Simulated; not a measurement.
System: NaGdSe2, space group R-3m.

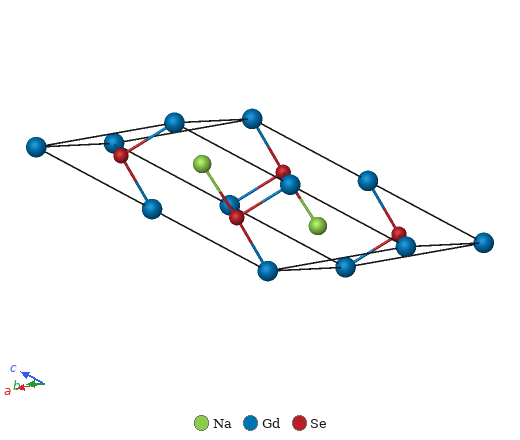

The structure (sodium green, gadolinium blue, selenium red). Bonds to atoms that aren't drawn are left out. Some periodic images of atoms are drawn too.

```xyz
8
Lattice="2.0854 1.2040 6.9123 -2.0854 1.2040 6.9123 0.0000 -4.8159 13.8247" Properties=species:S:1:pos:R:3 pbc="T T T"
Na    0.0000    0.0000   10.3685
Na    0.0000   -2.4080   17.2809
Gd    0.0000    0.0000    0.0000
Gd    0.0000   -2.4080    6.9123
Se    0.0000    0.0000   15.4394
Se    0.0000   -2.4080   22.3518
Se    0.0000    0.0000    5.2976
Se    0.0000   -2.4080   12.2100
```

Level of theory: LDA with U = 6 eV on Gd f; plane-wave spin-polarised DFT, collinear, default PAW files, self-consistent single point. Settings: cutoff 420 eV, 8×8×4 k-mesh, Fermi-Dirac occupations, smearing width 0.05 eV, search for lower states off, initial order antiferro q=(0,0,1/2) +-, supercell matrix ([1, 0, 0], [0, 1, 0], [0, 0, 2]), start orbitals atoms, PAW set soft 2, starting moments 0 0 7 -7 0 0 0 0 μB. Functional: LDA with U = 6 eV on Gd f. The cell is a computed entry of a database, at its computed volume; whether it is the phase that this substance takes at low temperature was not checked, so the results belong to this structure alone. The program's own search for lower states was off in the run that this rests on. The 4f shell is half filled, so it carries no orbital moment to first order.

Predict the site moment.

By Hund's rule a half-filled 4f shell holds seven parallel spins, so Gd carries about 7 μB. Opposed moments of equal size cancel, so the cell has no net moment. Symmetry leaves 3 kinds of site among the 8 atoms, and equivalent atoms carry values of equal size. Of the site moment by atom, the largest in size is 7.01 μB, on Gd3.

Site moment by atom:

```tsv
atom	site moment (μB)
Na1	0.00
Na2	0.00
Gd3	7.01
Gd4	-7.01
Se5	0.01
Se6	-0.01
Se7	-0.01
Se8	0.01
```

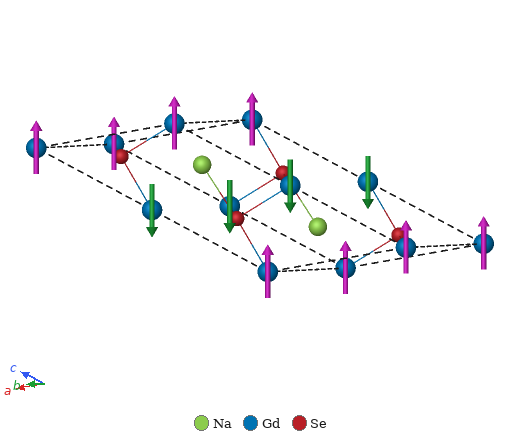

Site moment as arrows, the longest 7.01 μB. Up and down stand for the sign. Arrows give size and sign along the axis of quantisation, drawn up and down the page. The two directions have two colours.

Run time: 22 s on 4 threads of AMD EPYC 7R43 (Zen 3), shared host (SCF, LDA+U, spin-polarised, NaGdSe2, 8 atoms, k-mesh 8×8×4, cutoff 420 eV).

[Logs and program files are shortened in this print: banners, set-up blocks, solver, clock and traceback lines can be left out without a mark of their own.]

[Logs are printed without paths, hosts, clocks, repeated set-up lines and the standing remarks that a program may print on its own settings, such as how far it seeks lower states.]

[Hosts, paths, dates, database ids (printed as entryN), source tags and the programs' standing remarks are cut or masked in the printed files.]

[Where a cell is said to come from a database of computed structures, the database is the Materials Project.]
